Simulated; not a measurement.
# Relaxation around I on the P site in AlP

I on the P site in AlP, a crystal with space group F4̄3m: charge state +2, in a supercell of 54 atoms. The atoms were relaxed with r²SCAN.

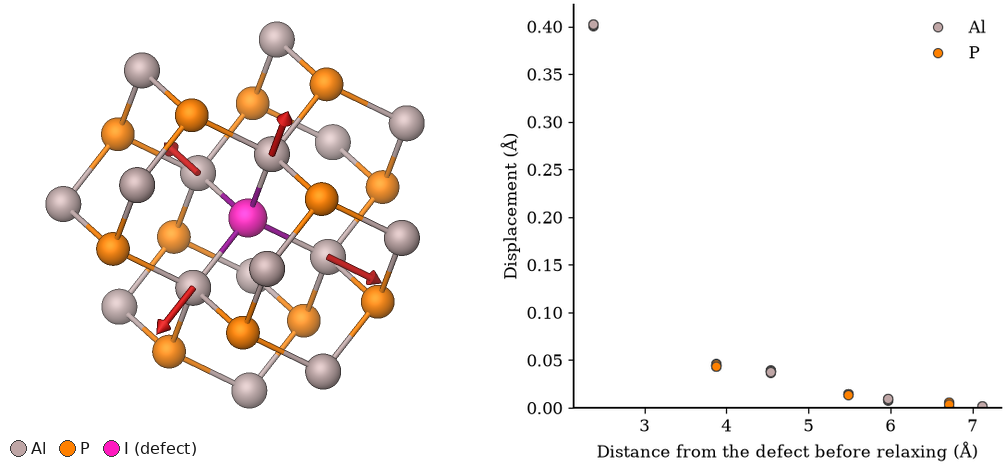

Left: the surroundings of the defect before relaxing, with arrows 4 times as long as the displacements. Right: how far each other atom moves.

The nearest neighbours of the I atom are four Al. Their distance from it grows from 2.37 to 2.77 Å on average. The largest displacement of another atom is 0.40 Å; beyond 5.8 Å, half the shortest distance between a defect and its periodic image, no atom moves by more than 0.01 Å.

The run (relaxation of atoms, r2SCAN, Al27P26I, 54 atoms, charge +2, k-mesh 2×2×2, cutoff 500 eV) took 4.4 min on 4 threads of Arm Neoverse V1, shared host.
